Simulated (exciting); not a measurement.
# X-ray absorption near the O K edge of MgCO₃ from the Bethe–Salpeter equation

Magnesite (MgCO₃), trigonal, space group R3̄c (No. 167), with a = 4.633 Å and c = 15.016 Å. The O K edge comes from the Bethe–Salpeter equation on LDA bands in exciting, an all-electron program, with 32 empty bands on 3 × 3 × 3 k-points and a Lorentzian half width of 0.45 eV. The curves differ in how much of the interaction between the excited electron and the core hole they keep.

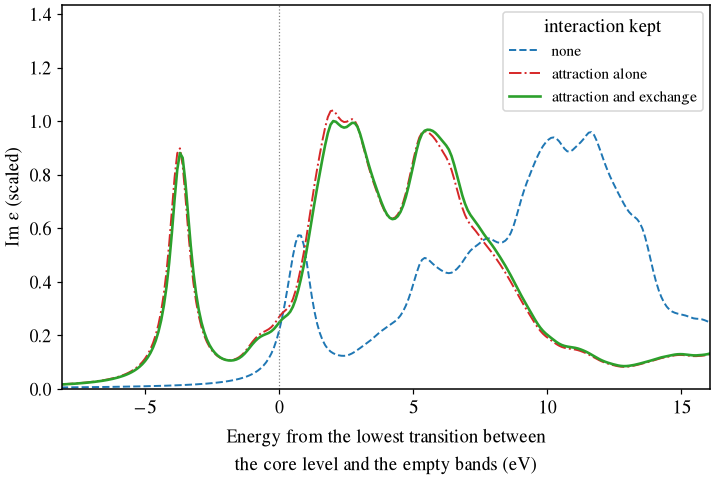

Of the absorption drawn, the part below 3 eV rises from 13 to 41 %: the attraction between the electron and the hole moves weight down. The maximum at −3.7 eV lies under the onset: there the electron is bound to the core hole. On 27 k-points such energies aren't converged. Small wiggles at higher energy come partly from the coarse mesh.

Unless a measurement is named, the values are calculated.

Wall times in the study that this comes from, which may hold more runs than are used here (exciting, LDA, LAPW, MgCO3, 10 atoms, k-mesh 3×3×3), on shared hosts:

| run | empty bands | hardware | runs | wall time |
| --- | --- | --- | --- | --- |
| SCF | – | 2 MPI ranks of Arm Neoverse N1 | 2 | 9.7 to 11 min each |
| core-level BSE | 32 | 2 MPI ranks of Arm Neoverse N1 | 1 | 44 min |
| independent-particle core spectrum, from stored matrix elements | 32 | 2 threads of Arm Neoverse N1 | 1 | 3 s |
| core-level BSE without exchange, from stored matrix elements | 32 | 2 threads of Arm Neoverse N1 | 1 | 10 s |

Each time is that of one step. Some steps read the files of earlier runs, which need not all be listed here.
